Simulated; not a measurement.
# Band structure of BAs under strain

BAs (space group F4̄3m, No. 216), a = 4.777 Å. Calculated with the LDA functional (a plane-wave cutoff of 420 eV and 8 × 8 × 8 k-points). Changes of the cell edges count from the unstrained cell. Each panel has its zero at its own valence-band top.

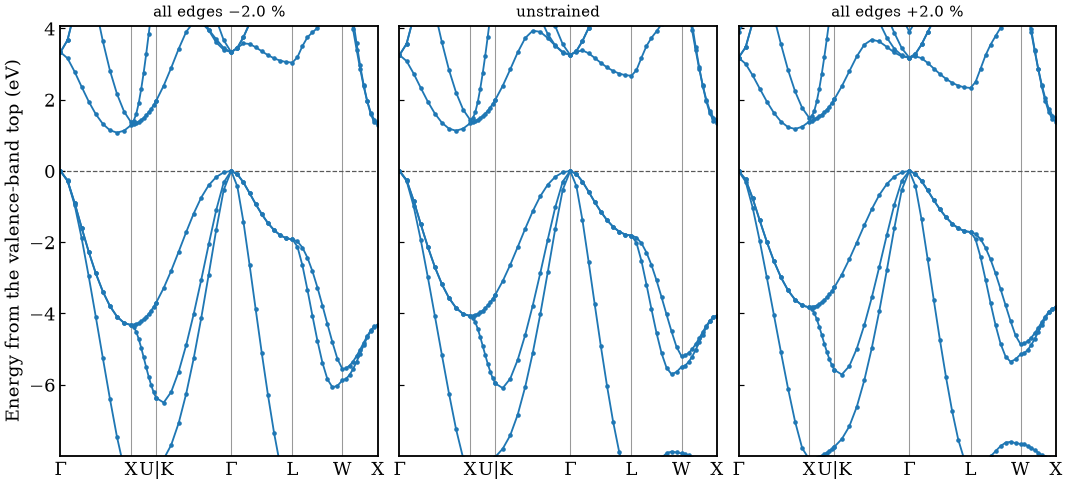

| cell | gap on the path (eV) | smallest vertical gap (eV) | valence top | conduction bottom |
| --- | --- | --- | --- | --- |
| all edges −2.0 % | 1.07 | 3.33 | Γ | between X and Γ (about 20 % of the way from X) |
| unstrained | 1.13 | 3.25 | Γ | between X and Γ (about 20 % of the way from X) |
| all edges +2.0 % | 1.18 | 3.18 | Γ | between X and Γ (about 20 % of the way from X) |

The gap on this path is largest at all edges +2.0 %, 1.18 eV, and smallest at all edges −2.0 %, 1.07 eV. Gaps from LDA tend to fall short of measured ones, often by a third or more. Spin–orbit coupling isn't included.

Run times and hardware (SCF and bands, LDA, BAs, 2 atoms, k-mesh 8×8×8, cutoff 420 eV): 3 runs, 1 to 1.1 s each, on 14 threads of Arm Neoverse V2, shared host.
